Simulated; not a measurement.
# Single-point calculation of KSrBi$_{2}$O$_{5}$

System: KSrBi$_{2}$O$_{5}$ (P4/mmm, 9 atoms in the cell).
Method: DFT r2SCAN, scalar-relativistic, plane waves, PAW, no spin polarisation.

The structure derives from a Materials Project entry. Figures and captions count atoms from 1; the log counts them from 0 in places.

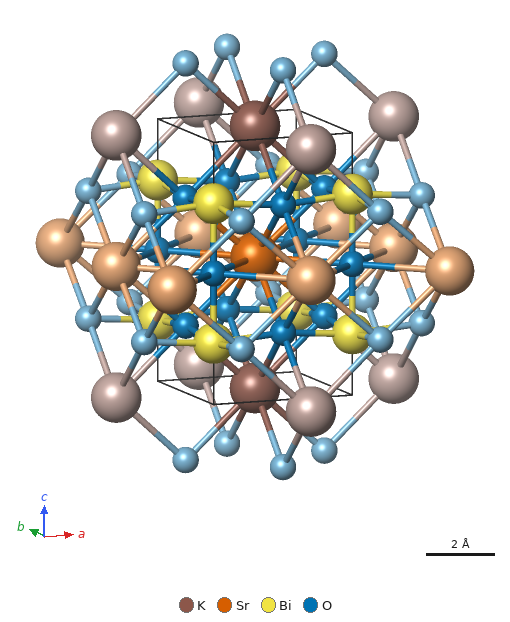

Figure 1. The structure (ball-and-stick view of the cell of the calculation, seen slightly off an axis; neighbours outside the cell are drawn fainter).

Results in brief

- outcome: converged
- space group (tolerance 0.01 Å): P4/mmm (123)
- electrons treated: 79
- free energy: −32764.5842 eV
- Fermi energy: 7.955 eV
- gap on the k-point mesh: none (metallic)
- pressure: −4.06 GPa
- largest force (length of the vector): 0.458 eV/Å
- hardware: 2 threads of AMD EPYC (Zen 3), 189 GiB of memory available, shared host
- wall time: 2 min (CPU time 3.7 min)
- peak memory: 0.89 GiB

Remarks

Spin–orbit coupling is left out, which matters for Bi. The cell holds an odd number of electrons but the run has no spin polarisation, so it comes out as a metal.

Input
```yaml
crystal:
  lattice:
    - [4.4283099573, 0.0, 0.0]
    - [0.0, 4.4283099573, 0.0]
    - [0.0, 0.0, 7.874144]
  atoms:
    - { symbol: K, position: [0.5, 0.5, 0.0] }
    - { symbol: Sr, position: [0.5, 0.5, 0.5] }
    - { symbol: Bi, position: [0.0, 0.0, 0.233502] }
    - { symbol: Bi, position: [0.0, 0.0, 0.766498] }
    - { symbol: O, position: [0.5, 0.0, 0.256371] }
    - { symbol: O, position: [0.5, 0.0, 0.743629] }
    - { symbol: O, position: [0.0, 0.5, 0.743629] }
    - { symbol: O, position: [0.0, 0.5, 0.256371] }
    - { symbol: O, position: [0.0, 0.0, 0.5] }
basis:
  ecutwfc: 500
  fft_grid_basis: typed
kpoints:
  mp_grid: { grid: [6, 6, 4] }
hamiltonian:
  xc: r2scan
scf:
  occupations: { method: gaussian, width: 0.05 }
output:
  forces: true
  stress: true
  eigenvalues: true
  bader: true
  write_density: true
  volumetric_format: npy
```

Run as:
```bash
dft run input.yaml --threads 2 --pin off --max-ram 4096MiB --backend cpu --events-out ev --progress --plain --runs-dir out
```

Output
```
Engine: dft, x86_64-unknown-linux-gnu
Pseudopotentials: kind: paw
Pseudopotential: K, paw, valence charge 9, recommended cutoff 500 eV (meta_gga), K.paw
Pseudopotential: Sr, paw, valence charge 10, recommended cutoff 500 eV (meta_gga), Sr.paw
Pseudopotential: Bi, paw, valence charge 15, recommended cutoff 500 eV (meta_gga), Bi.paw
Pseudopotential: O, paw, valence charge 6, recommended cutoff 500 eV (meta_gga), O.paw
Functional definition: r2SCAN
  parameter k0 = 0.174
  parameter k1 = 0.065
  parameter a1 = 4.9479
  exchange = r2scan_x(k0 = k0, k1 = k1, a1 = a1)
  correlation = r2scan_c
Crystal: 9 atoms, lattice volume = 154.411 Å³
Basis set: ecut = 500 eV, 3865 PW (Γ), exchange–correlation on 144×144×240 points (64 copies of the dense FFT grid, shifted against one another)
Bands: 49, of which v1, the nominal top of the filled ones, is band 40 counted from 1 (39 counted from 0)
Symmetry: 16 space group operations
Space group: P4/mmm (ITA 123), of the structure as read, at distance tolerance 5.4e-5 Å
k-points: 30 of 144
Non-local potential: K, projectors of the file, l = 0: 3, l = 1: 2, l = 2: 2
Non-local potential: Sr, projectors of the file, l = 0: 3, l = 1: 2, l = 2: 2
Non-local potential: Bi, projectors of the file, l = 0: 2, l = 1: 2, l = 2: 2, l = 3: 2
Non-local potential: O, projectors of the file, l = 0: 2, l = 1: 2, l = 2: 1
PAW form: soft (Blöchl's): semilocal exchange-correlation on the pseudo side does not see the compensation charge
PAW frozen core: K, regenerated for the run's functional (the file was generated under x = pbe(κ = 0.804, μ = 0.2195149727645171), c = pbe(β = 0.06672455060314922))
PAW frozen core: Sr, regenerated for the run's functional (the file was generated under x = pbe(κ = 0.804, μ = 0.2195149727645171), c = pbe(β = 0.06672455060314922))
PAW frozen core: Bi, regenerated for the run's functional (the file was generated under x = pbe(κ = 0.804, μ = 0.2195149727645171), c = pbe(β = 0.06672455060314922))
PAW frozen core: O, regenerated for the run's functional (the file was generated under x = pbe(κ = 0.804, μ = 0.2195149727645171), c = pbe(β = 0.06672455060314922))
PAW one-centre angular grid: K, 302 points (default); XC on 160 Gauss nodes
PAW one-centre angular grid: Sr, 302 points (default); XC on 160 Gauss nodes
PAW one-centre angular grid: Bi, 590 points (default); XC on 160 Gauss nodes
PAW one-centre angular grid: O, 302 points (default); XC on 160 Gauss nodes
Initial density: superposition of atomic densities (neutral atoms: chi_scale 0, normalization atom), corrected by the library's trained network
Initial wavefunctions: pseudopotential atomic-orbital guess
Functional: x = r2scan, c = r2scan; τ floored in thin density (d = 2e-4 eV/Å³)
SCF iter   1: F=—  HF=-32764.442135 eV  |F-HF|=—  |Δ(HF+E_count)|=         —  Δρ=1.07e-2  dr2=1.66e-1  dr2_τ=2.39e-1  ethr=1.77e-3  ⟨swp⟩=9.6  Hψ=7611  notcnv=0  defer=11
preconditioner: auto → LDOS  [metal: Δε(μ)=0.032 eV  Ē_g=18.210 eV  σ=0.050 eV  W_gap=0.35  n_scr=38 (ndim 8)  ℏωp=25.9 eV  f_vac=0.014  D(μ)=4.08/eV (n_scr^D=36)  β→1.0]
SCF iter   2: F=—  HF=-32764.595559 eV  |F-HF|=—  |Δ(HF+E_count)|=   1.53e-1  Δρ=3.51e-3  dr2=3.72e-2  dr2_τ=2.78e-3  ethr=2.10e-4  ⟨swp⟩=3.3  Hψ=2842  notcnv=0  defer=123
SCF iter   3: F=—  HF=-32764.587272 eV  |F-HF|=—  |Δ(HF+E_count)|=   8.29e-3  Δρ=3.01e-3  dr2=1.43e-2  dr2_τ=7.66e-4  ethr=4.71e-5  ⟨swp⟩=2.8  Hψ=2733  notcnv=0  defer=123
SCF iter   4: F=—  HF=-32764.584218 eV  |F-HF|=—  |Δ(HF+E_count)|=   3.05e-3  Δρ=5.93e-4  dr2=6.28e-4  dr2_τ=7.53e-5  ethr=1.81e-5  ⟨swp⟩=2.0  Hψ=1934  notcnv=0  defer=123
SCF iter   5: F=—  HF=-32764.584216 eV  |F-HF|=—  |Δ(HF+E_count)|=   2.15e-6  Δρ=3.01e-4  dr2=1.51e-4  dr2_τ=9.21e-6  ethr=7.95e-7  ⟨swp⟩=2.0  Hψ=2470  notcnv=0  defer=123
SCF iter   6: F=—  HF=-32764.584179 eV  |F-HF|=—  |Δ(HF+E_count)|=   3.72e-5  Δρ=1.36e-4  dr2=3.83e-5  dr2_τ=5.10e-7  ethr=1.91e-7  ⟨swp⟩=2.0  Hψ=2352  notcnv=0  defer=123
SCF iter   7: F=—  HF=-32764.584194 eV  |F-HF|=—  |Δ(HF+E_count)|=   1.55e-5  Δρ=6.79e-5  dr2=1.15e-5  dr2_τ=3.92e-7  ethr=4.84e-8  ⟨swp⟩=2.0  Hψ=2534  notcnv=0  defer=123
SCF iter   8: F=—  HF=-32764.584191 eV  |F-HF|=—  |Δ(HF+E_count)|=   2.62e-6  Δρ=3.30e-5  dr2=2.02e-6  dr2_τ=7.05e-8  ethr=1.46e-8  ⟨swp⟩=2.2  Hψ=2316  notcnv=0  defer=123
SCF iter   9: F=-32764.584191 eV  HF=-32764.584191 eV  |F-HF|=4.00e-9  |Δ(HF+E_count)|=   4.05e-7  Δρ=4.70e-6  dr2=2.46e-8  dr2_τ=1.83e-9  ethr=1.27e-10  ⟨swp⟩=11.8  Hψ=8256  notcnv=0
SCF 1 converged in 9 iterations: F = -32764.584191 eV  dr2 = 2.46e-8
  greatest PAW one-centre occupation: 0.992 electrons in one spin orbital (limit 2), on the Bi atom at site 3 (counted from 0), in its partial waves of l = 2
SCF converged after 9 iterations
Free energy (F): -32764.584191 eV
Harris-Foulkes:  -32764.584191 eV  (|F-HF|=4.00e-9)
Internal energy: -32764.578194 eV  (E = F + TS)
E sigma→0 (E₀):  -32764.581192 eV
Entropy (-TS):   -0.005997 eV (-0.666 meV/atom)
Fermi energy:    7.954796 eV
--- Per-component energies (eV) ---
  E_band       = -424.005235
  E_kinetic    = 1975.179213
  E_local      = -5961.773225  (includes V_loc(G=0)·N_el)
  E_nonlocal   = 1587.501502
  E_hartree    = 1976.448099
  E_xc         = -943.649306
  E_vxc        = -1201.946268  (∫ρ·V_xc dr)
  E_paw        = -25686.751741  (= ΣΔE_a)
  E_vpaw       = -852.017328  (= ΣTr[D̂ρ^β])
  E_aug_tail   = 0.004766  (compensation charges beyond the density's cutoff)
  E_vtau       = 76.153371  (kinetic-family band-sum trace: ∫τ·v_τ [+ j·A + Jᵃ·Aᵃ] dr)
  E_ewald      = -5712.786670
  E_core_change = 1.249168  (= ΣΔE_core)
  E_smearing   = -0.005997  (= −TS)
  E_closure    = -0.000000  (closes the sum)
  Σ components = -32764.584191   (vs F -32764.584191, Δ=0.00e0)
--- Forces (eV/Å), atoms counted from 1 ---
  atom   1  K      0.00000000    -0.00000000     0.00000000
  atom   2  Sr     0.00000000     0.00000000     0.00000000
  atom   3  Bi     0.00000000     0.00000000     0.45829293
  atom   4  Bi     0.00000000     0.00000000    -0.45829293
  atom   5  O      0.00000000     0.00000000    -0.06353241
  atom   6  O      0.00000000     0.00000000     0.06353241
  atom   7  O      0.00000000     0.00000000     0.06353241
  atom   8  O      0.00000000     0.00000000    -0.06353241
  atom   9  O     -0.00000000    -0.00000000     0.00000000
  max |Σ_I F_I| component: 5.55e-17 eV/Å
--- Stress (GPa, compression-positive) ---
       -3.933281       0.000000       0.000000
        0.000000      -3.933281       0.000000
        0.000000       0.000000      -4.323164
  P = ⅓ Tr σ = -4.0632 GPa (-40.632 kbar)
--- Band table (eV; the first three rows and the last of 30) ---
  k-point 0: bands = ["-27.0821", "-22.4501", "-15.3945", "-15.3023", "-15.2986", "-15.1584", "-14.9569", "-14.9569", "-14.9343", "-14.9343", "-14.9058", "-14.9044", "-11.2844", "-10.6130", "-9.1849", "-8.7954", "-8.7648", "-8.4069", "-8.4069", "-8.2657", "-5.2330", "-5.2330", "-5.0768", "-0.1464", "0.5069", "2.6507", "2.6507", "2.8547", "2.8547", "4.1696", "5.1502", "5.8634", "6.2148", "6.2148", "6.2222", "6.2222", "6.4472", "6.4472", "6.5272", "7.3323", "10.3282", "13.3145", "13.9367", "14.1170", "14.7212", "15.1501", "15.1501", "15.7558", "15.7558"]
  k-point 1: bands = ["-27.0821", "-22.4501", "-15.3759", "-15.3019", "-15.2991", "-15.1775", "-14.9538", "-14.9538", "-14.9374", "-14.9374", "-14.9057", "-14.9045", "-11.2842", "-10.6217", "-9.1739", "-8.7915", "-8.7688", "-8.4069", "-8.4069", "-8.2683", "-5.2331", "-5.2331", "-5.0747", "-0.3344", "0.9599", "2.6638", "2.6638", "2.8427", "2.8427", "3.5436", "5.3644", "5.9467", "6.2012", "6.2012", "6.2559", "6.2559", "6.4232", "6.4232", "6.4236", "7.1605", "11.1188", "13.5741", "14.0483", "14.3086", "14.7322", "15.1127", "15.1127", "15.6237", "15.7898"]
  k-point 2: bands = ["-27.0821", "-22.4501", "-15.3528", "-15.3010", "-15.2999", "-15.2013", "-14.9481", "-14.9481", "-14.9431", "-14.9431", "-14.9056", "-14.9046", "-11.2841", "-10.6303", "-9.1629", "-8.7851", "-8.7752", "-8.4068", "-8.4068", "-8.2709", "-5.2333", "-5.2333", "-5.0725", "-0.4457", "1.5011", "2.6789", "2.6789", "2.8286", "2.8286", "2.8540", "5.5009", "6.1095", "6.1994", "6.1994", "6.2409", "6.2850", "6.2850", "6.3918", "6.3918", "7.0161", "12.1686", "13.9022", "14.2448", "14.5706", "14.6551", "14.7436", "15.0788", "15.0788", "15.1137"]
  k-point 29: bands = ["-27.0751", "-22.4419", "-15.2763", "-15.0999", "-15.0135", "-15.0127", "-14.9588", "-14.9588", "-14.9546", "-14.9546", "-14.9216", "-14.9209", "-10.2330", "-10.0045", "-10.0045", "-9.8914", "-9.8914", "-8.4491", "-8.2934", "-8.2934", "-5.2436", "-5.2436", "-5.1449", "-3.7944", "-2.1742", "3.6077", "5.0346", "5.1287", "5.1287", "5.1620", "6.0032", "6.0032", "6.3861", "6.3951", "6.7475", "6.7475", "7.0786", "7.1161", "7.9883", "9.4388", "11.5368", "11.5368", "13.0107", "13.1339", "13.1339", "13.8902", "15.3944", "15.5385", "15.9227"]
--- Bader charges: 9 sites ---
  site symbol  charge [e]  shift [e]
     0      K      0.8302     0.0000
     1     Sr      1.6814     0.0000
     2     Bi      1.9420     0.0007
     3     Bi      1.9420     0.0007
     4      O     -1.2780     0.0001
     5      O     -1.2780     0.0001
     6      O     -1.2780     0.0001
     7      O     -1.2780     0.0001
     8      O     -1.2834     0.0019
  estimated error of the sums over rays = 4.1e-4 e
```

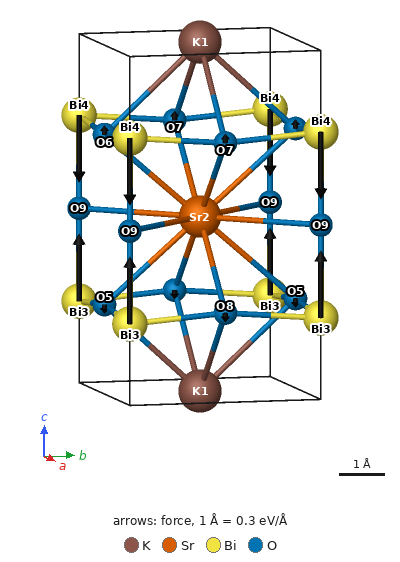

Figure 2. Forces on the atoms as black arrows (ball-and-stick view of the cell of the calculation, seen slightly off an axis; atoms are numbered from 1 in the order of the input). The largest act on Bi3, Bi4 (0.46 eV/Å). The geometry is not a stationary point of this energy.

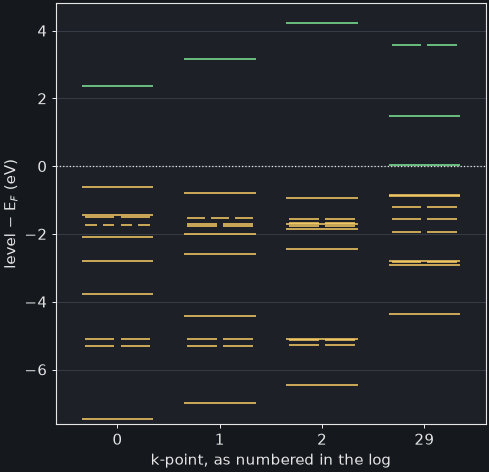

Figure 3. Kohn–Sham levels near the Fermi level (dotted) at the few k-points that the log prints; levels within 0.02 eV of each other stand side by side. The system is metallic on the full mesh.
